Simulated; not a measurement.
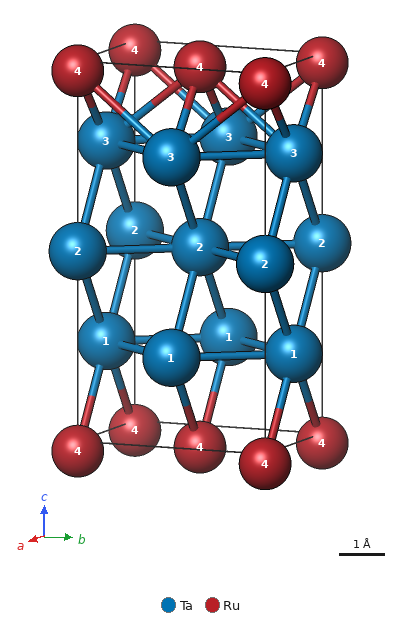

The input geometry (ball-and-stick view of the cell 2 times as large as that of the calculation, set on its symmetry axes, seen slightly off an axis; atoms are numbered from 1 in the order of the input).

**Run report: Ta3Ru, single-point calculation**

- system: Ta3Ru (Cmm2, 4 atoms in the cell)
- method: DFT PBEsol, scalar-relativistic, plane waves, PAW, no spin polarisation

The structure derives from a Materials Project entry. It belongs to a series of runs on one base structure; here: all Ru atoms moved +0.225 Å, as atom 4 along Cartesian [0 0 1]. Figures and captions count atoms from 1; the log counts them from 0 in places.

Input
```yaml
crystal:
  lattice:
    - [1.6346222935, -2.3180469484, 0.0]
    - [1.6346222935, 2.3180469484, 0.0]
    - [0.0, 0.0, 8.7457723147]
  atoms:
    - { symbol: Ta, position: [0.5, 0.5, 0.7635524492] }
    - { symbol: Ta, position: [0.0, 0.0, 0.5] }
    - { symbol: Ta, position: [0.5, 0.5, 0.2364475508] }
    - { symbol: Ru, position: [0.0, 0.0, 0.0257267159] }
basis:
  ecutwfc: 420
kpoints:
  mp_grid: { grid: [18, 18, 6] }
hamiltonian:
  xc: pbesol
scf:
  occupations: { method: gaussian, width: 0.15 }
output:
  forces: true
  stress: true
  eigenvalues: true
  write_density: true
  write_potential: true
  elf: true
  volumetric_format: npy
```

Machine: 1 thread of Intel Xeon (Sapphire Rapids), 176 GiB of memory available, shared host.

Launched with:
```bash
dft run input.yaml --threads 1 --pin off --max-ram 2560MiB --backend cpu --events-out ev --progress --plain --runs-dir out
```

What the program printed
```
Engine: dft, x86_64-unknown-linux-gnu
Pseudopotentials: kind: paw
Pseudopotential: Ta, paw, valence charge 13, recommended cutoff 420 eV (normal), Ta.paw
Pseudopotential: Ru, paw, valence charge 16, recommended cutoff 420 eV (normal), Ru.paw
Functional definition: PBEsol
  exchange = pbesol_x
  correlation = pbesol_c
Crystal: 4 atoms, lattice volume = 66.278 Å³
Basis set: ecut = 420 eV, 1307 PW (Γ), exchange–correlation on 40×40×120 points (8 copies of the dense FFT grid, shifted against one another)
Bands: 33, of which v1, the nominal top of the filled ones, is band 28 counted from 1 (27 counted from 0)
Symmetry: 4 space group operations
Space group: Cmm2 (ITA 35), of the structure as read, at distance tolerance 4.0e-5 Å
k-points: 364 of 1944 (time reversal used)
Non-local potential: Ta, projectors of the file, l = 0: 3, l = 1: 2, l = 2: 2, l = 3: 1
Non-local potential: Ru, projectors of the file, l = 0: 3, l = 1: 2, l = 2: 2, l = 3: 1
PAW form: soft (Blöchl's): semilocal exchange-correlation on the pseudo side does not see the compensation charge
PAW frozen core: Ta, regenerated for the run's functional, and the local potential with it (the file was generated under x = pbe(κ = 0.804, μ = 0.2195149727645171), c = pbe(β = 0.06672455060314922))
PAW frozen core: Ru, regenerated for the run's functional, and the local potential with it (the file was generated under x = pbe(κ = 0.804, μ = 0.2195149727645171), c = pbe(β = 0.06672455060314922))
PAW one-centre angular grid: Ta, 590 points (default); XC on 64 Gauss nodes
PAW one-centre angular grid: Ru, 590 points (default); XC on 64 Gauss nodes
Initial density: superposition of atomic densities (neutral atoms: chi_scale 0, normalization atom), corrected by the library's trained network
Initial wavefunctions: pseudopotential atomic-orbital guess
Functional: x = pbesol(κ = 0.804, μ = 0.12345679012345678), c = pbesol(β = 0.046)
SCF iter   1: F=—  HF=-35236.199212 eV  |F-HF|=—  |Δ(HF+E_count)|=         —  Δρ=2.67e-2  dr2=2.19e0  ethr=1.77e-3  ⟨swp⟩=4.6  Hψ=41585  notcnv=0
preconditioner: auto → Kerker (q_TF=auto, 2.645 Å⁻¹)  [metal: Δε(μ)=0.002 eV  Ē_g=4.640 eV  σ=0.150 eV  W_gap=0.01  n_scr=18 (ndim 8)  ℏωp=21.9 eV  f_vac=0.000  D(μ)=3.23/eV (n_scr^D=34)]
SCF iter   2: F=—  HF=-35236.132568 eV  |F-HF|=—  |Δ(HF+E_count)|=   6.66e-2  Δρ=1.12e-2  dr2=5.35e-1  ethr=1.77e-3  ⟨swp⟩=1.0  Hψ=14924  notcnv=0
SCF iter   3: F=—  HF=-35236.112270 eV  |F-HF|=—  |Δ(HF+E_count)|=   2.03e-2  Δρ=2.09e-3  dr2=1.39e-2  ethr=9.72e-4  ⟨swp⟩=1.0  Hψ=11870  notcnv=0
SCF iter   4: F=—  HF=-35236.111184 eV  |F-HF|=—  |Δ(HF+E_count)|=   1.09e-3  Δρ=3.62e-4  dr2=3.95e-4  ethr=2.52e-5  ⟨swp⟩=1.0  Hψ=11874  notcnv=0
SCF iter   5: F=—  HF=-35236.111163 eV  |F-HF|=—  |Δ(HF+E_count)|=   2.05e-5  Δρ=7.61e-5  dr2=5.26e-6  ethr=7.18e-7  ⟨swp⟩=2.0  Hψ=15285  notcnv=0
SCF iter   6: F=—  HF=-35236.111152 eV  |F-HF|=—  |Δ(HF+E_count)|=   1.14e-5  Δρ=2.11e-5  dr2=4.41e-7  ethr=9.57e-9  ⟨swp⟩=2.2  Hψ=19021  notcnv=0  defer=22
SCF iter   7: F=-35236.111152 eV  HF=-35236.111152 eV  |F-HF|=4.49e-9  |Δ(HF+E_count)|=   5.00e-8  Δρ=3.77e-6  dr2=9.09e-9  ethr=1.82e-10  ⟨swp⟩=10.9  Hψ=80449  notcnv=0
SCF 1 converged in 7 iterations: F = -35236.111152 eV  dr2 = 9.09e-9
  greatest PAW one-centre occupation: 1.000 electrons in one spin orbital (limit 2), on the Ta atom at site 1 (counted from 0), in its partial waves of l = 0
```

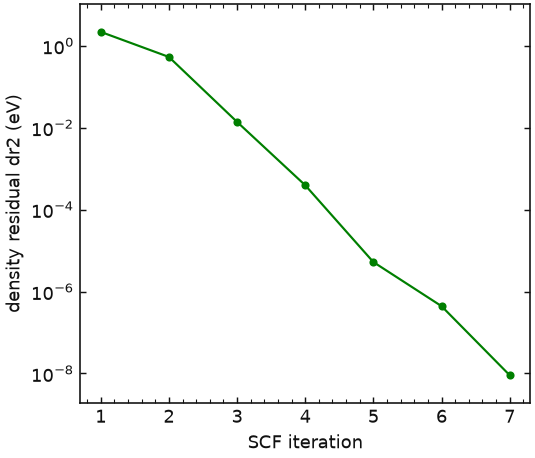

Convergence of the self-consistent field: density residual dr2 against the SCF iteration. The residual falls at every step.

```
SCF converged after 7 iterations
Free energy (F): -35236.111152 eV
Harris-Foulkes:  -35236.111152 eV  (|F-HF|=4.49e-9)
Internal energy: -35236.068765 eV  (E = F + TS)
E sigma→0 (E₀):  -35236.089959 eV
Entropy (-TS):   -0.042386 eV (-10.597 meV/atom)
Fermi energy:    20.116463 eV
--- Per-component energies (eV) ---
  E_band       = -369.913556
  E_kinetic    = 1617.413009
  E_local      = -3326.931259  (includes V_loc(G=0)·N_el)
  E_nonlocal   = 399.421765
  E_hartree    = 1180.882447
  E_xc         = -841.855147
  E_vxc        = -851.955128  (∫ρ·V_xc dr)
  E_paw        = -28218.333912  (= ΣΔE_a)
  E_vpaw       = -569.626131  (= ΣTr[D̂ρ^β])
  E_aug_tail   = 0.000226  (compensation charges beyond the density's cutoff)
  E_ewald      = -6047.560128
  E_core_change = 0.894235  (= ΣΔE_core)
  E_smearing   = -0.042386  (= −TS)
  E_closure    = 0.000000  (closes the sum)
  Σ components = -35236.111152   (vs F -35236.111152, Δ=0.00e0)
--- Forces (eV/Å), atoms counted from 1 ---
  atom   1  Ta     0.00000000     0.00000000     0.79267335
  atom   2  Ta     0.00000000     0.00000000     0.26349079
  atom   3  Ta     0.00000000     0.00000000     1.66692658
  atom   4  Ru    -0.00000000     0.00000000    -2.72314550
  max |Σ_I F_I| component: 5.48e-5 eV/Å
--- Stress (GPa, compression-positive) ---
        4.893016       0.000000       0.000000
        0.000000       1.732208       0.000000
        0.000000       0.000000       3.656930
  P = ⅓ Tr σ = 3.4274 GPa (34.274 kbar)
--- Band table (eV; the first three rows and the last of 364) ---
  k-point 0: bands = ["-52.5926", "-47.2674", "-47.2509", "-46.9022", "-22.7452", "-22.5266", "-22.3023", "-14.1974", "-13.9185", "-13.5266", "-13.4084", "-13.2864", "-13.2215", "-13.1856", "-13.0143", "-12.8908", "11.8834", "14.0628", "14.5459", "14.7880", "16.3611", "17.7903", "18.4945", "18.7890", "18.8616", "19.1555", "19.5790", "20.2206", "20.4291", "21.1309", "22.0438", "22.6085", "23.1317"]
  k-point 1: bands = ["-52.5926", "-47.2676", "-47.2508", "-46.9022", "-22.7452", "-22.5266", "-22.3023", "-14.2053", "-13.9067", "-13.5274", "-13.4072", "-13.2864", "-13.2254", "-13.1856", "-13.0146", "-12.8908", "11.9664", "13.7101", "14.6115", "14.9820", "16.3637", "17.8059", "18.5111", "18.6943", "18.9253", "19.2911", "19.5792", "20.3034", "20.3830", "21.0945", "21.7721", "22.3873", "23.1763"]
  k-point 2: bands = ["-52.5926", "-47.2678", "-47.2505", "-46.9022", "-22.7452", "-22.5266", "-22.3023", "-14.2197", "-13.8842", "-13.5292", "-13.4049", "-13.2864", "-13.2335", "-13.1856", "-13.0152", "-12.8908", "12.2041", "13.1710", "14.6450", "15.2227", "16.3688", "17.8381", "18.5239", "18.5765", "19.1318", "19.5133", "19.5795", "20.2679", "20.4348", "21.0250", "21.4246", "21.9961", "23.2818"]
  k-point 363: bands = ["-52.5321", "-47.1517", "-47.1374", "-46.7919", "-22.7219", "-22.7014", "-22.6683", "-14.4159", "-14.2861", "-13.9893", "-13.9260", "-13.9027", "-13.8486", "-13.6898", "-13.4440", "-13.1700", "14.9425", "15.2035", "15.3271", "16.0235", "16.3676", "16.3741", "16.4987", "18.9816", "19.4696", "19.5824", "20.7387", "21.1901", "22.7004", "23.0602", "23.1441", "23.9810", "24.6043"]
```

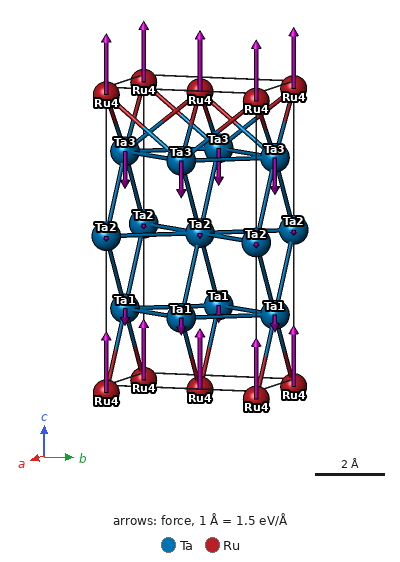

Forces on the atoms as pink arrows (ball-and-stick view of the cell 2 times as large as that of the calculation, set on its symmetry axes, seen slightly off an axis; atoms are numbered from 1 in the order of the input). The largest act on Ru4 (2.72 eV/Å); Ta3 (1.67 eV/Å). The geometry is not a stationary point of this energy.

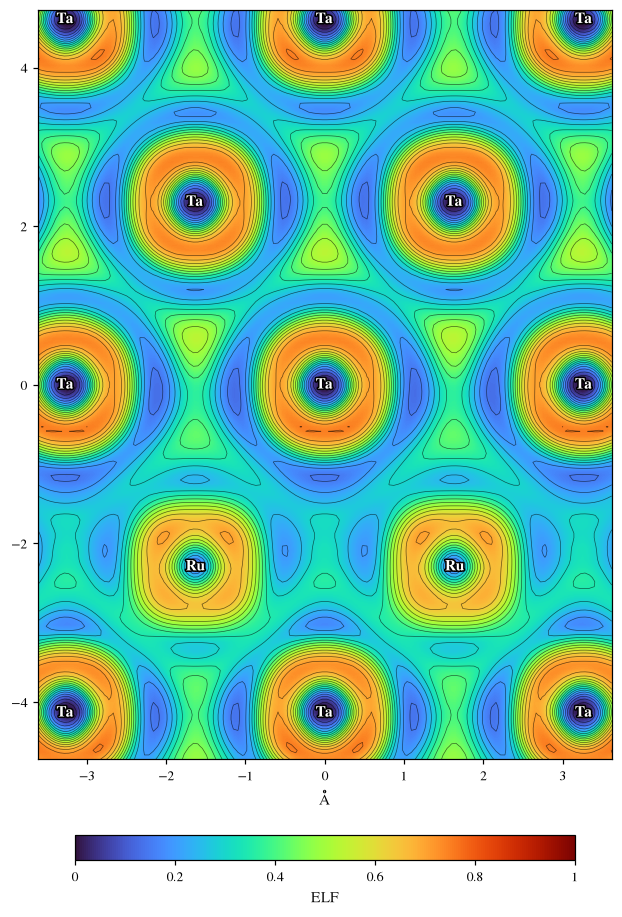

Electron localisation function on the (010) plane of the conventional cell. The section cuts through Ta and Ru sites. Ta–Ru (2.46 Å): the ELF is about 0.30 at the midpoint (no shared electron pair). Ta–Ta (2.83 Å): the ELF is about 0.30 at the midpoint; no shared electron pair. Ta–Ru (2.82 Å): the ELF is about 0.30 at the midpoint; no localised pair between them. The ELF has a maximum of about 0.55 in the space between the atoms. The strong features right at Ta and Ru lie inside the PAW spheres (semicore, d or f shells) and say nothing about bonding. Core electrons are frozen (PAW), so the fields are smoothed inside the atomic spheres.

Key numbers

- outcome: converged
- space group (tolerance 0.01 Å): Cmm2 (35)
- electrons treated: 55
- free energy: −35236.1112 eV
- Fermi energy: 20.116 eV
- gap on the k-point mesh: none (metallic)
- pressure: 3.43 GPa
- largest force (length of the vector): 2.723 eV/Å
- wall time: 63 s
- peak memory: 0.81 GiB

Notes

Spin–orbit coupling is left out, which matters for Ta.
